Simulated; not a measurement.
Consider Li2CrCl4 (C2/m).

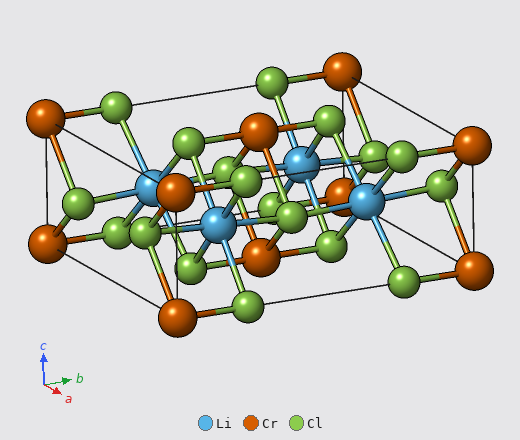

The structure (lithium blue, chromium orange, chlorine green). Some periodic images of atoms are drawn too.

It takes space group C2/m (No. 12, monoclinic). The conventional cell has a = 7.487 Å, b = 10.154 Å, c = 3.798 Å, α = 90.00°, β = 95.47°, γ = 90.00°. Li has 6 Cl at 2.54 to 2.79 Å nearest. Nearest to Cr lie 6 Cl at 2.40 to 2.85 Å. Nearest to Cl lie 2 Cr at 2.40 to 2.85 Å and 2 Li at 2.54 Å. Nearest to Cl lie 1 Cr at 2.40 Å and 4 Li at 2.54 to 2.79 Å. Farther neighbours and most contacts between anions are not listed.

```xyz
7
Lattice="2.6097 5.0772 2.6840 2.6097 -5.0772 2.6840 2.4579 0.0000 -2.8952" Properties=species:S:1:pos:R:3 pbc="T T T"
Li    2.5338   -2.5386   -0.1056
Li    2.5338    2.5386   -0.1056
Cr    0.0000    0.0000    0.0000
Cl    2.4030    0.0000   -0.0463
Cl    2.6097   -2.6730    2.6840
Cl    5.2742    0.0000    2.5191
Cl    2.6097    2.6730    2.6840
```

The cell and positions are those that the Materials Project relaxed with its own functionals (PBE, PBE+U or r2SCAN), kept fixed. The program's search for lower electronic states was switched off, so nothing shows that the state found is the lowest. PAW set soft_2, made with PBE.

A constrained-RPA run (non-magnetic LDA; Cr t2g, bands v2 to c1, 2×2×4 mesh, medium accuracy) builds 3 functions on bands 0.64 eV wide, with 4.0 electrons in the window. The bare on-site interaction is 17.1 eV and the bare J 0.61 eV.

Q: Estimate U, U′ and J.

On the Cr t2g shell, U = 2.43 eV (14 % of the bare value), U′ = 1.54 eV, J = 0.39 eV.

The parent state is non-magnetic and the interaction static (zero frequency); U depends on the window and the orbitals, so it belongs to this model alone. A model of the t2g bands alone assumes low spin; where the ion is high-spin, as for many Cr, Mn, Fe and Co compounds, the eg bands are needed too. Coarse meshes can leave U off its limit, most where the target bands are metallic.

The run (SCF and constrained RPA, LDA, Li2CrCl4, 7 atoms, k-mesh 4×4×6, cutoff 420 eV, screening k-mesh 2×2×4) took 82 s on 4 threads of Arm Neoverse V2, shared host.

[Paths, hosts, dates, memory and timing lines, banners, echoed tables and standing remarks are left out of the program output.]

[Logs are printed without paths, hosts, clocks, repeated set-up lines and the standing remarks that a program may print on its own settings, such as how far it seeks lower states.]

[Runs of the session that timed out or met a known fault of the program may be left out.]

[Hosts, paths, dates, database ids (printed as entryN), source tags and the programs' standing remarks are cut or masked in the printed files.]
